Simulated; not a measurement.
# Preparing AlN (P6_3mc) as a host crystal, part 3 of 3

Aim: the runs on the perfect crystal AlN (P6_3mc) that a defect calculation needs first.

Plane-wave PAW DFT, LDA; relaxation of the host's cell and atoms (the session's first sound run).

So far. Step 3 (Dielectric tensors of the host): The principal values of the electronic dielectric tensor are 4.45, 4.45 and 4.68. The principal values of the static dielectric tensor are 7.99, 7.99 and 9.48.

### Step 7. Defect free supercell relaxed from displaced atoms

This step: plane-wave PAW DFT, LDA; relaxation of the defect-free supercell from random displacements, a test of the host's stability.

pristine.rattled/input.yaml reads:

```yaml
crystal:
  lattice:
    - [9.2662259246, 5.3498580319, 0.0]
    - [-9.2662259246, 5.3498580319, 0.0]
    - [0.0, 0.0, 9.8868787639]
  atoms:
    - { symbol: Al, position: [0.0, 0.1666666666, 0.2500100846] }
    - { symbol: Al, position: [0.1666666666, 0.0, 0.2500100846] }
    - { symbol: Al, position: [0.3333333334, 0.3333333333, 0.2500100846] }
    - { symbol: Al, position: [0.0, 0.3333333334, 0.5000080336] }
    - { symbol: Al, position: [0.1666666666, 0.1666666667, 0.5000080336] }
    - { symbol: Al, position: [0.3333333334, 0.0, 0.5000080336] }
    - { symbol: "N", position: [0.0, 0.3333333334, 0.1909861174] }
    - { symbol: "N", position: [0.1666666666, 0.1666666667, 0.1909861174] }
    - { symbol: "N", position: [0.3333333334, 0.0, 0.1909861174] }
    - { symbol: "N", position: [0.0, 0.1666666666, 0.4409857644] }
    - { symbol: "N", position: [0.1666666666, 0.0, 0.4409857644] }
    - { symbol: "N", position: [0.3333333334, 0.3333333333, 0.4409857644] }
    - { symbol: Al, position: [0.0, 0.1666666666, 0.7500100846] }
    - { symbol: Al, position: [0.1666666666, 0.0, 0.7500100846] }
    - { symbol: Al, position: [0.3333333334, 0.3333333333, 0.7500100846] }
    - { symbol: Al, position: [0.0, 0.3333333334, 1.0000080335] }
    - { symbol: Al, position: [0.1666666666, 0.1666666667, 1.0000080335] }
    - { symbol: Al, position: [0.3333333334, 0.0, 1.0000080335] }
    - { symbol: "N", position: [0.0, 0.3333333334, 0.6909861175] }
    - { symbol: "N", position: [0.1666666666, 0.1666666667, 0.6909861175] }
    - { symbol: "N", position: [0.3333333334, 0.0, 0.6909861175] }
    - { symbol: "N", position: [0.0, 0.1666666666, 0.9409857644] }
    - { symbol: "N", position: [0.1666666666, 0.0, 0.9409857644] }
    - { symbol: "N", position: [0.3333333334, 0.3333333333, 0.9409857644] }
    - { symbol: Al, position: [0.0, 0.6666666666, 0.2500100846] }
    - { symbol: Al, position: [0.1666666666, 0.5, 0.2500100846] }
    - { symbol: Al, position: [0.3333333334, 0.8333333333, 0.2500100846] }
    - { symbol: Al, position: [0.0, 0.8333333333, 0.5000080336] }
    - { symbol: Al, position: [0.1666666666, 0.6666666667, 0.5000080336] }
    - { symbol: Al, position: [0.3333333334, 0.5, 0.5000080336] }
    - { symbol: "N", position: [0.0, 0.8333333333, 0.1909861174] }
    - { symbol: "N", position: [0.1666666666, 0.6666666667, 0.1909861174] }
    - { symbol: "N", position: [0.3333333334, 0.5, 0.1909861174] }
    - { symbol: "N", position: [0.0, 0.6666666666, 0.4409857644] }
    - { symbol: "N", position: [0.1666666666, 0.5, 0.4409857644] }
    - { symbol: "N", position: [0.3333333334, 0.8333333333, 0.4409857644] }
    - { symbol: Al, position: [0.0, 0.6666666666, 0.7500100846] }
    - { symbol: Al, position: [0.1666666666, 0.5, 0.7500100846] }
    - { symbol: Al, position: [0.3333333334, 0.8333333333, 0.7500100846] }
    - { symbol: Al, position: [0.0, 0.8333333333, 1.0000080335] }
    - { symbol: Al, position: [0.1666666666, 0.6666666667, 1.0000080335] }
    - { symbol: Al, position: [0.3333333334, 0.5, 1.0000080335] }
    - { symbol: "N", position: [0.0, 0.8333333333, 0.6909861175] }
    - { symbol: "N", position: [0.1666666666, 0.6666666667, 0.6909861175] }
    - { symbol: "N", position: [0.3333333334, 0.5, 0.6909861175] }
    - { symbol: "N", position: [0.0, 0.6666666666, 0.9409857644] }
    - { symbol: "N", position: [0.1666666666, 0.5, 0.9409857644] }
    - { symbol: "N", position: [0.3333333334, 0.8333333333, 0.9409857644] }
    - { symbol: Al, position: [0.5, 0.1666666666, 0.2500100846] }
    - { symbol: Al, position: [0.6666666666, 0.0, 0.2500100846] }
    - { symbol: Al, position: [0.8333333333, 0.3333333333, 0.2500100846] }
    - { symbol: Al, position: [0.5, 0.3333333334, 0.5000080336] }
    - { symbol: Al, position: [0.6666666666, 0.1666666667, 0.5000080336] }
    - { symbol: Al, position: [0.8333333333, 0.0, 0.5000080336] }
    - { symbol: "N", position: [0.5, 0.3333333334, 0.1909861174] }
    - { symbol: "N", position: [0.6666666666, 0.1666666667, 0.1909861174] }
    - { symbol: "N", position: [0.8333333333, 0.0, 0.1909861174] }
    - { symbol: "N", position: [0.5, 0.1666666666, 0.4409857644] }
    - { symbol: "N", position: [0.6666666666, 0.0, 0.4409857644] }
    - { symbol: "N", position: [0.8333333333, 0.3333333333, 0.4409857644] }
    - { symbol: Al, position: [0.5, 0.1666666666, 0.7500100846] }
    - { symbol: Al, position: [0.6666666666, 0.0, 0.7500100846] }
    - { symbol: Al, position: [0.8333333333, 0.3333333333, 0.7500100846] }
    - { symbol: Al, position: [0.5, 0.3333333334, 1.0000080335] }
    - { symbol: Al, position: [0.6666666666, 0.1666666667, 1.0000080335] }
    - { symbol: Al, position: [0.8333333333, 0.0, 1.0000080335] }
    - { symbol: "N", position: [0.5, 0.3333333334, 0.6909861175] }
    - { symbol: "N", position: [0.6666666666, 0.1666666667, 0.6909861175] }
    - { symbol: "N", position: [0.8333333333, 0.0, 0.6909861175] }
    - { symbol: "N", position: [0.5, 0.1666666666, 0.9409857644] }
    - { symbol: "N", position: [0.6666666666, 0.0, 0.9409857644] }
    - { symbol: "N", position: [0.8333333333, 0.3333333333, 0.9409857644] }
    - { symbol: Al, position: [0.5, 0.6666666666, 0.2500100846] }
    - { symbol: Al, position: [0.6666666666, 0.5, 0.2500100846] }
    - { symbol: Al, position: [0.8333333333, 0.8333333333, 0.2500100846] }
    - { symbol: Al, position: [0.5, 0.8333333333, 0.5000080336] }
    - { symbol: Al, position: [0.6666666666, 0.6666666667, 0.5000080336] }
    - { symbol: Al, position: [0.8333333333, 0.5, 0.5000080336] }
    - { symbol: "N", position: [0.5, 0.8333333333, 0.1909861174] }
    - { symbol: "N", position: [0.6666666666, 0.6666666667, 0.1909861174] }
    - { symbol: "N", position: [0.8333333333, 0.5, 0.1909861174] }
    - { symbol: "N", position: [0.5, 0.6666666666, 0.4409857644] }
    - { symbol: "N", position: [0.6666666666, 0.5, 0.4409857644] }
    - { symbol: "N", position: [0.8333333333, 0.8333333333, 0.4409857644] }
    - { symbol: Al, position: [0.5, 0.6666666666, 0.7500100846] }
    - { symbol: Al, position: [0.6666666666, 0.5, 0.7500100846] }
    - { symbol: Al, position: [0.8333333333, 0.8333333333, 0.7500100846] }
    - { symbol: Al, position: [0.5, 0.8333333333, 1.0000080335] }
    - { symbol: Al, position: [0.6666666666, 0.6666666667, 1.0000080335] }
    - { symbol: Al, position: [0.8333333333, 0.5, 1.0000080335] }
    - { symbol: "N", position: [0.5, 0.8333333333, 0.6909861175] }
    - { symbol: "N", position: [0.6666666666, 0.6666666667, 0.6909861175] }
    - { symbol: "N", position: [0.8333333333, 0.5, 0.6909861175] }
    - { symbol: "N", position: [0.5, 0.6666666666, 0.9409857644] }
    - { symbol: "N", position: [0.6666666666, 0.5, 0.9409857644] }
    - { symbol: "N", position: [0.8333333333, 0.8333333333, 0.9409857644] }
basis:
  ecutwfc: 420
  xc_grid: 2
hamiltonian:
  xc: lda
kpoints:
  mp_grid: { grid: [1, 1, 1] }
scf:
  occupations: { method: fermi_dirac, width: 0.01 }
  max_iter: 80
output:
  forces: true
relax:
  f_tol: 0.01
  max_steps: 120
  random_displacement: { amplitude: 0.08, seed: 5036 }
checkpoint:
  write: "../pristine.rattled.run"
  compress: false
  write_wavefunctions: false
  write_every: 100000
```

On the command line:

```sh
$ dft run input.yaml --threads 4 --pin off --max-ram 9420MiB --backend cpu --events-out ev --progress --plain --runs-dir out
```

Numbers of over 12 decimals in the logs are rounded to 6 here.

The log of the run:

```text
[...]
Crystal: 96 atoms, lattice volume = 980.244 Å³
Basis set: ecut = 420 eV, 19239 PW (Γ), exchange–correlation on 144×144×144 points (8 copies of the dense FFT grid, shifted against one another)
Bands: 288, of which v1, the nominal top of the filled ones, is band 192 counted from 1 (191 counted from 0)
Symmetry: 1 space group operations
k-points: 1
[...]
SCF iter   1: F=—  HF=-42706.595203 eV  |F-HF|=—  |Δ(HF+E_count)|=         —  Δρ=8.98e-3  dr2=8.99e-1  ethr=1.77e-3  ⟨swp⟩=6.0  Hψ=1326  notcnv=0  defer=41
[...]
SCF iter   6: F=-42706.296574 eV  HF=-42706.296575 eV  |F-HF|=6.91e-7  |Δ(HF+E_count)|=   1.39e-5  Δρ=1.38e-5  dr2=1.19e-6  ethr=6.51e-10  ⟨swp⟩=2.0  Hψ=836  notcnv=0
SCF 1 converged in 6 iterations: F = -42706.296574 eV  dr2 = 1.19e-6
[...]
relax step   1: F+E_penalty+E_count = -42706.29657419 eV  Δ(F+E_penalty+E_count) = +0.000e0 eV  max|allowed force component| = 2.949e0 eV/Å  Δτ_max = 0.0000 Å  (6 SCF iters, dr2 threshold 2.50e-6 eV, accepted)
[...]
relax step   2: F+E_penalty+E_count = -42710.63304361 eV  Δ(F+E_penalty+E_count) = -4.336e0 eV  max|allowed force component| = 1.608e0 eV/Å  Δτ_max = 0.0785 Å  (6 SCF iters, dr2 threshold 1.00e-4 eV, accepted)
relax step   3: F+E_penalty+E_count = -42712.71560751 eV  Δ(F+E_penalty+E_count) = -2.083e0 eV  max|allowed force component| = 2.386e-2 eV/Å  Δτ_max = 0.0736 Å  (6 SCF iters, dr2 threshold 1.00e-4 eV, accepted)
relax step   4: F+E_penalty+E_count = -42712.71561115 eV  Δ(F+E_penalty+E_count) = -3.640e-6 eV  max|allowed force component| = 2.399e-2 eV/Å  Δτ_max = 0.0000 Å  (4 SCF iters, accepted)
SCF iter   1: F=—  HF=-42712.715026 eV  |F-HF|=—  |Δ(HF+E_count)|=         —  Δρ=1.42e-4  dr2=2.19e-4  ethr=1.24e-6  ⟨swp⟩=2.0  Hψ=532  notcnv=0  defer=87
[...]
SCF iter   5: F=-42712.715984 eV  HF=-42712.715984 eV  |F-HF|=1.47e-8  |Δ(HF+E_count)|=   5.03e-8  Δρ=1.43e-6  dr2=2.09e-8  ethr=2.60e-11  ⟨swp⟩=3.0  Hψ=676  notcnv=0
SCF 5 converged in 5 iterations: F = -42712.715984 eV  dr2 = 2.09e-8
relax step   5: F+E_penalty+E_count = -42712.71598398 eV  Δ(F+E_penalty+E_count) = -3.728e-4 eV  max|allowed force component| = 3.257e-4 eV/Å  Δτ_max = 0.0018 Å  (5 SCF iters, accepted)
SCF converged after 5 iterations
Free energy (F): -42712.715984 eV
[...]
Internal energy: -42712.715984 eV  (E = F + TS)
E sigma→0 (E₀):  -42712.715984 eV
Fermi energy:    9.314966 eV
[...]
--- Forces (eV/Å), atoms counted from 1 ---
  atom   1  Al     0.00003574     0.00009314     0.00030233
  atom   2  Al    -0.00011063     0.00006319    -0.00028530
  atom   3  Al     0.00002368    -0.00002555    -0.00002854
  atom   4  Al     0.00020817     0.00012822    -0.00004983
  atom   5  Al    -0.00010074     0.00011029     0.00024394
  atom   6  Al     0.00008624     0.00013172    -0.00026121
  atom   7  N      0.00004386     0.00013223    -0.00013524
  atom   8  N     -0.00009840    -0.00009449    -0.00010557
  atom   9  N     -0.00002164     0.00000040     0.00017970
  atom  10  N     -0.00006150     0.00001111    -0.00003862
  atom  11  N      0.00009837    -0.00002587     0.00011926
  atom  12  N      0.00001895     0.00001820    -0.00001691
  atom  13  Al    -0.00008103    -0.00015945    -0.00001571
  atom  14  Al     0.00015319     0.00001613    -0.00001787
  atom  15  Al     0.00005315     0.00002591     0.00013094
  atom  16  Al    -0.00005172    -0.00004363     0.00027730
  atom  17  Al     0.00016869    -0.00004596     0.00000570
  atom  18  Al     0.00005247    -0.00008311    -0.00009248
  atom  19  N      0.00004101    -0.00004832     0.00011412
  atom  20  N     -0.00002981     0.00004831    -0.00000863
  atom  21  N     -0.00005364     0.00006809    -0.00001403
  atom  22  N     -0.00010911     0.00000008    -0.00008476
  atom  23  N     -0.00009569    -0.00008361    -0.00013550
  atom  24  N      0.00005044    -0.00000077    -0.00005014
  atom  25  Al    -0.00007286     0.00009260    -0.00004153
  atom  26  Al     0.00004629     0.00017707     0.00027498
  atom  27  Al     0.00005651    -0.00005494    -0.00009766
  atom  28  Al    -0.00000153    -0.00005574    -0.00023547
  atom  29  Al     0.00017138    -0.00013870     0.00000208
  atom  30  Al    -0.00002132     0.00002504    -0.00011360
  atom  31  N     -0.00001327     0.00000427    -0.00001810
  atom  32  N     -0.00008805     0.00000219    -0.00005925
  atom  33  N     -0.00007265     0.00012294    -0.00003831
  atom  34  N     -0.00000074     0.00004052     0.00000569
  atom  35  N     -0.00018812     0.00011258     0.00006246
  atom  36  N     -0.00007662    -0.00008979     0.00010872
  atom  37  Al     0.00000489     0.00000392    -0.00006046
  atom  38  Al    -0.00006281     0.00006508    -0.00013590
  atom  39  Al    -0.00007082    -0.00001248    -0.00001351
  atom  40  Al     0.00016717     0.00015914    -0.00001574
[...]
atom  85  Al     0.00006915     0.00002376    -0.00009308
  atom  86  Al    -0.00006909     0.00000593     0.00010561
  atom  87  Al    -0.00014816     0.00001797    -0.00000193
  atom  88  Al     0.00001333    -0.00011565    -0.00004208
  atom  89  Al    -0.00002090    -0.00018955    -0.00006338
  atom  90  Al     0.00011592    -0.00000103     0.00017504
  atom  91  N      0.00007199    -0.00000580     0.00006012
  atom  92  N      0.00006430     0.00007742     0.00016906
  atom  93  N     -0.00003267    -0.00013890    -0.00014136
  atom  94  N      0.00016941    -0.00007438     0.00004869
  atom  95  N      0.00011428    -0.00000823    -0.00011441
  atom  96  N      0.00005026     0.00014703    -0.00012625
  max |Σ_I F_I| component: 2.76e-5 eV/Å
--- Relaxed structure (5 steps of the walk, 5 accepted, 0 SCFs on fresh bases) ---
  F+E_penalty+E_count = -42712.71598398 eV   max|allowed force component| = 3.257e-4 eV/Å
  atoms:
    - { symbol: Al, position: [8.677570133344692e-5, 0.166477, 0.249404] }
    - { symbol: Al, position: [0.166754, -0.000191, 0.249409] }
    - { symbol: Al, position: [0.333422, 0.333145, 0.249408] }
    - { symbol: Al, position: [8.587524638539734e-5, 0.333144, 0.499405] }
    - { symbol: Al, position: [0.166753, 0.166477, 0.499404] }
    - { symbol: Al, position: [0.333420, -0.000189, 0.499410] }
    - { symbol: N, position: [8.514339625548262e-5, 0.333142, 0.190473] }
    - { symbol: N, position: [0.166756, 0.166478, 0.190477] }
    - { symbol: N, position: [0.333420, -0.000190, 0.190474] }
    - { symbol: N, position: [8.64071926321569e-5, 0.166477, 0.440474] }
    - { symbol: N, position: [0.166753, -0.000190, 0.440476] }
    - { symbol: N, position: [0.333421, 0.333145, 0.440476] }
    - { symbol: Al, position: [8.994487827275466e-5, 0.166479, 0.749406] }
    - { symbol: Al, position: [0.166754, -0.000187, 0.749409] }
    - { symbol: Al, position: [0.333422, 0.333146, 0.749404] }
    - { symbol: Al, position: [8.673231111247515e-5, 0.333145, 0.999404] }
    - { symbol: Al, position: [0.166756, 0.166480, 0.999408] }
    - { symbol: Al, position: [0.333421, -0.000187, 0.999407] }
    - { symbol: N, position: [8.826095810590684e-5, 0.333145, 0.690474] }
    - { symbol: N, position: [0.166755, 0.166479, 0.690474] }
    - { symbol: N, position: [0.333421, -0.000188, 0.690477] }
    - { symbol: N, position: [8.920914272458891e-5, 0.166479, 0.940475] }
    - { symbol: N, position: [0.166754, -0.000187, 0.940477] }
    - { symbol: N, position: [0.333422, 0.333146, 0.940474] }
    - { symbol: Al, position: [8.738694256771318e-5, 0.666477, 0.249408] }
    - { symbol: Al, position: [0.166752, 0.499808, 0.249404] }
    - { symbol: Al, position: [0.333422, 0.833145, 0.249408] }
    - { symbol: Al, position: [8.712286570577987e-5, 0.833145, 0.499410] }
    - { symbol: Al, position: [0.166755, 0.666479, 0.499405] }
    - { symbol: Al, position: [0.333420, 0.499811, 0.499407] }
    - { symbol: N, position: [8.729134648283177e-5, 0.833144, 0.190477] }
    - { symbol: N, position: [0.166755, 0.666478, 0.190477] }
    - { symbol: N, position: [0.333420, 0.499809, 0.190473] }
    - { symbol: N, position: [8.78575234337653e-5, 0.666479, 0.440476] }
    - { symbol: N, position: [0.166753, 0.499810, 0.440473] }
    - { symbol: N, position: [0.333422, 0.833146, 0.440475] }
    - { symbol: Al, position: [9.041693643113691e-5, 0.666480, 0.749409] }
    - { symbol: Al, position: [0.166754, 0.499812, 0.749407] }
    - { symbol: Al, position: [0.333422, 0.833146, 0.749407] }
    - { symbol: Al, position: [8.653655879947708e-5, 0.833145, 0.999408] }
    - { symbol: Al, position: [0.166756, 0.666480, 0.999410] }
    - { symbol: Al, position: [0.333421, 0.499813, 0.999404] }
    - { symbol: N, position: [8.851741666920931e-5, 0.833145, 0.690478] }
    - { symbol: N, position: [0.166756, 0.666479, 0.690474] }
    - { symbol: N, position: [0.333421, 0.499813, 0.690476] }
    - { symbol: N, position: [9.033587338186377e-5, 0.666480, 0.940477] }
    - { symbol: N, position: [0.166754, 0.499813, 0.940476] }
    - { symbol: N, position: [0.333422, 0.833147, 0.940475] }
    - { symbol: Al, position: [0.500085, 0.166476, 0.249404] }
    - { symbol: Al, position: [0.666755, -0.000190, 0.249407] }
    - { symbol: Al, position: [0.833420, 0.333144, 0.249405] }
    - { symbol: Al, position: [0.500089, 0.333145, 0.499406] }
    - { symbol: Al, position: [0.666753, 0.166478, 0.499404] }
    - { symbol: Al, position: [0.833420, -0.000188, 0.499409] }
    - { symbol: N, position: [0.500089, 0.333145, 0.190476] }
    - { symbol: N, position: [0.666754, 0.166477, 0.190474] }
    - { symbol: N, position: [0.833422, -0.000190, 0.190475] }
    - { symbol: N, position: [0.500086, 0.166477, 0.440472] }
    - { symbol: N, position: [0.666755, -0.000189, 0.440475] }
    - { symbol: N, position: [0.833420, 0.333145, 0.440474] }
    - { symbol: Al, position: [0.500088, 0.166480, 0.749408] }
    - { symbol: Al, position: [0.666754, -0.000187, 0.749406] }
    - { symbol: Al, position: [0.833421, 0.333144, 0.749403] }
    - { symbol: Al, position: [0.500089, 0.333148, 0.999407] }
    - { symbol: Al, position: [0.666754, 0.166479, 0.999407] }
    - { symbol: Al, position: [0.833422, -0.000188, 0.999405] }
    - { symbol: N, position: [0.500090, 0.333146, 0.690474] }
    - { symbol: N, position: [0.666754, 0.166479, 0.690472] }
    - { symbol: N, position: [0.833422, -0.000188, 0.690476] }
    - { symbol: N, position: [0.500087, 0.166480, 0.940476] }
    - { symbol: N, position: [0.666755, -0.000187, 0.940475] }
    - { symbol: N, position: [0.833420, 0.333145, 0.940473] }
    - { symbol: Al, position: [0.500086, 0.666476, 0.249406] }
    - { symbol: Al, position: [0.666756, 0.499811, 0.249407] }
    - { symbol: Al, position: [0.833422, 0.833144, 0.249409] }
    - { symbol: Al, position: [0.500087, 0.833144, 0.499407] }
    - { symbol: Al, position: [0.666752, 0.666477, 0.499406] }
    - { symbol: Al, position: [0.833422, 0.499813, 0.499408] }
    - { symbol: N, position: [0.500087, 0.833144, 0.190474] }
    - { symbol: N, position: [0.666755, 0.666477, 0.190477] }
    - { symbol: N, position: [0.833422, 0.499811, 0.190474] }
    - { symbol: N, position: [0.500086, 0.666477, 0.440474] }
    - { symbol: N, position: [0.666756, 0.499812, 0.440475] }
    - { symbol: N, position: [0.833420, 0.833145, 0.440478] }
    - { symbol: Al, position: [0.500088, 0.666480, 0.749408] }
    - { symbol: Al, position: [0.666756, 0.499813, 0.749406] }
    - { symbol: Al, position: [0.833420, 0.833144, 0.749407] }
    - { symbol: Al, position: [0.500089, 0.833147, 0.999407] }
    - { symbol: Al, position: [0.666755, 0.666480, 0.999409] }
    - { symbol: Al, position: [0.833421, 0.499813, 0.999404] }
    - { symbol: N, position: [0.500088, 0.833146, 0.690475] }
    - { symbol: N, position: [0.666753, 0.666478, 0.690474] }
    - { symbol: N, position: [0.833424, 0.499814, 0.690477] }
    - { symbol: N, position: [0.500088, 0.666481, 0.940475] }
    - { symbol: N, position: [0.666755, 0.499814, 0.940475] }
    - { symbol: N, position: [0.833420, 0.833144, 0.940476] }
```

Wall time 25 s (4 threads of Arm Neoverse V1, shared host); peak memory 1 GiB.

Step by step:

```csv
step,energy less that of the first step (eV),largest force component (eV/Å)
1,0.0000,2.9491
2,-4.3365,1.6080
3,-6.4190,0.0239
4,-6.4190,0.0240
5,-6.4194,0.0003
```

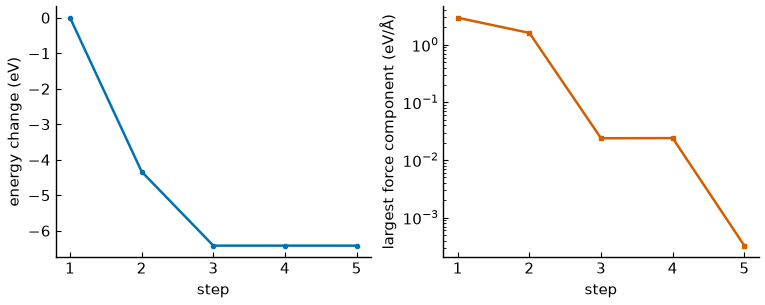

Energy and largest force along the relaxation.

The relaxation ends 67 meV an atom lower than the displaced start, with a largest force component of 3.3e-4 eV/Å.

### Step 8. What came out

```json
{"primitive cell vectors, lengths": "3.089, 3.089, 4.943 Å", "electronic dielectric constant": "principal values (4.45, 4.45, 4.68)", "static dielectric constant": "principal values (7.99, 7.99, 9.48)", "gap on the k-mesh of the response run (PBEsol)": "4.31 eV", "supercell relaxed in its symmetry less the displaced and relaxed one": "0.000 eV", "energy an atom at the zone centre alone less that on the dense mesh": "0.004 eV"}
```

**Reading.** Step 7: The energy fell by 6.419 eV from the randomly displaced start; the atoms end within 0.005 Å of the sites as typed, once the mean shift is taken out. The displaced cell ends within 0.01 eV of the symmetric one relaxed in its symmetry, so no lower structure shows in this supercell. The k-mesh can miss the band edges, so this gap is an upper bound at this level. All at zero temperature.

[Logs are printed without paths, hosts, clocks, repeated set-up lines and the standing remarks that a program may print on its own settings, such as how far it seeks lower states.]

[Hosts, paths, dates, database ids (printed as entryN), source tags and the programs' standing remarks are cut or masked in the printed files.]

[Runs of the host that timed out are not shown.]

[For some hosts the program warned that the k-mesh of the response run may be too coarse for force constants and the static dielectric constant; such warnings are not always shown.]
